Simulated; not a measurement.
# Cu₂Se: a phonon dispersion with imaginary modes

Cu₂Se in the cubic space group Fm3̄m, a = 5.718 Å. Frequencies computed with PBEsol by linear response on a 4 × 4 × 4 mesh of wavevectors (a plane-wave cutoff of 420 eV and 12 × 12 × 12 k-points), at the computed lattice constants.

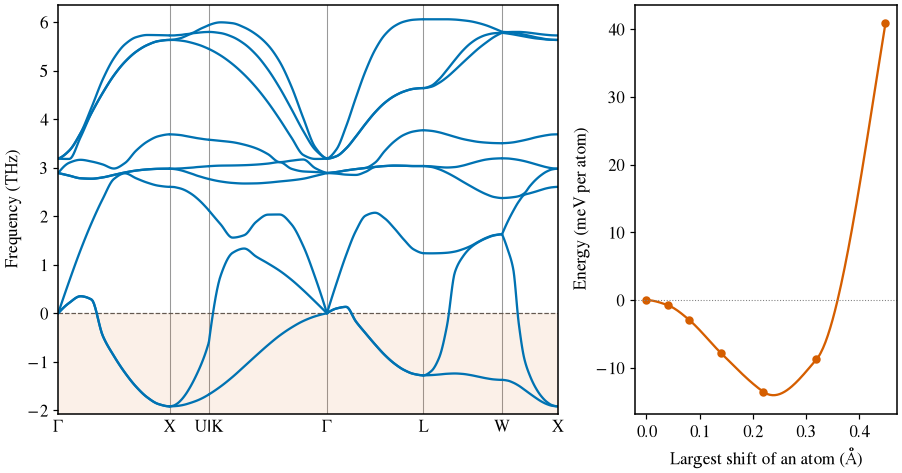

What lies below zero in the plot are imaginary frequencies. Two branches dip below zero; the softest mode has 1.92i THz, at X. A static lattice of this kind isn't a minimum of the energy with PBEsol: displacing the atoms along the softest mode lowers it. In it Cu has 68 % of the kinetic energy. The right-hand panel shows the energy as the atoms are moved along this pattern in the fixed cell: it falls to −13.5 meV per atom at a shift of about 0.22 Å and then rises again, one side of a double well. Interpolated over the whole Brillouin zone, roughly 15 % of the modes are imaginary. Vibrations at finite temperature, which this calculation leaves out, can still hold such a structure together.

Whether Cu₂Se takes this structure at room conditions isn't tested here.

Run time: 14 min on 4 threads of Arm Neoverse V1, shared host (DFPT phonons, PBEsol, Cu2Se, 3 atoms, k-mesh 12×12×12, cutoff 420 eV, q-mesh 4×4×4).
